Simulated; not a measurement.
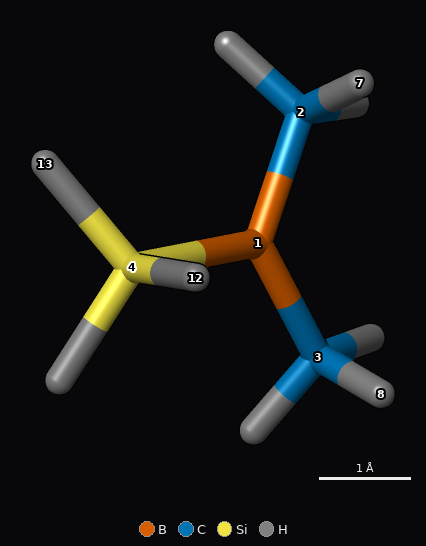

*The structure as given in the input (stick view, seen at a tilt; atoms are numbered from 1 in the order of the input).*

Bond lengths as drawn: B–C 1.56 Å, B–Si 2.04 Å, C–H 1.09 to 1.10 Å and H–Si 1.49 to 1.50 Å.

**Single-point calculation of C2H9BSi**

System: C2H9BSi.
Method: RHF-CCSD(T), frozen core/def2-TZVPP.

The geometry comes from this level: PBE0-D4/def2-TZVP.

Input file:
```yaml
crystal:
  periodic: [false, false, false]
  atoms:
    - {symbol: B, position_ang: [-0.014189, -0.221708, -0.064601]}
    - {symbol: C, position_ang: [1.225185, -1.070529, 0.363207]}
    - {symbol: C, position_ang: [-0.706912, -0.417424, -1.450739]}
    - {symbol: Si, position_ang: [-0.862100, 1.037101, 1.291660]}
    - {symbol: H, position_ang: [1.742161, -1.571078, -0.459621]}
    - {symbol: H, position_ang: [1.948962, -0.517153, 0.968068]}
    - {symbol: H, position_ang: [0.844986, -1.857887, 1.033329]}
    - {symbol: H, position_ang: [-1.601807, -1.032524, -1.265255]}
    - {symbol: H, position_ang: [-1.092278, 0.509544, -1.884452]}
    - {symbol: H, position_ang: [-0.102595, -0.945558, -2.192860]}
    - {symbol: H, position_ang: [-1.584732, 2.179300, 0.660733]}
    - {symbol: H, position_ang: [-1.871480, 0.272879, 2.087583]}
    - {symbol: H, position_ang: [0.118893, 1.599487, 2.264407]}
basis:
  gaussian: {orbitals: def2-TZVPP}
correlation: {method: ccsd_t}
```

Launch command:
```bash
dft run in.yaml --threads 8 --pin off --events-out ev --progress --plain --max-ram 19148MiB
```

Output:
```
Functional definition: HF
  name "HF"
  cite "Fock, Z. Phys. 61, 126 (1930) doi:10.1007/BF01340294"
  parent pbe
  exchange = exact_x
  correlation = 0
1484 factors; integrals over basis functions are off by at most 9.8e-4 eV
mean field evaluation 1: about -10734.5271 eV, gradient 3.5e1 eV
mean field evaluation 2: about -10734.6742 eV, gradient 3.5e1 eV
mean field evaluation 4: about -10738.4119 eV, gradient 3.4e0 eV
mean field evaluation 8: about -10738.4706 eV, gradient 1.2e-1 eV
mean field evaluation 16: about -10737.7212 eV, gradient 1.4e1 eV
mean field -10738.47072302 eV, -394.6315202741 hartree, gradient 1.7e-6 eV, S^2 0.000000; 0 other end points of the search recorded, 0 dependent functions left out
8 core orbitals not correlated: weight in the atoms' cores, before any rotation towards them, 1.000 or more for the frozen orbitals, at most 0.000 for the correlated occupied ones
reference -10738.47072302 eV, -394.6315202741 hartree; 12, 12 occupied and 241, 241 virtual orbitals, 1484 factors
second order -15.96367365 eV of doubles, -0.00000000 eV of singles
cycle   1  -17.12140586 eV  change    -1.2e0 eV  update   8.7e-2
cycle   2  -17.60213381 eV  change   -4.8e-1 eV  update   2.7e-2
cycle   3  -17.65639230 eV  change   -5.4e-2 eV  update   1.0e-2
cycle   4  -17.65089525 eV  change    5.5e-3 eV  update   3.0e-3
cycle   5  -17.64995671 eV  change    9.4e-4 eV  update   1.1e-3
cycle   6  -17.64974241 eV  change    2.1e-4 eV  update   3.4e-4
cycle   7  -17.64969782 eV  change    4.5e-5 eV  update   1.0e-4
cycle   8  -17.64972110 eV  change   -2.3e-5 eV  update   3.9e-5
cycle   9  -17.64972022 eV  change    8.8e-7 eV  update   1.3e-5
perturbative correction -0.64096049 eV, -0.0235548636 hartree
Total energy: -10756.76140373 eV, -395.3036903925 hartree
```

Key numbers:

```csv
quantity,value
outcome,converged
total energy,−10756.7614 eV
mean-field energy,−10738.4707 eV
CCSD correlation,−17.6497 eV
(T) correction,−0.6410 eV
T1 diagnostic,0.011
SCF solution under orbital rotations,stable
hardware,"8 threads of Oxide Virtual Turin-like, 27 GiB of memory available, shared host"
wall time,51 s (CPU time 6.3 min)
peak memory,6.1 GiB
```
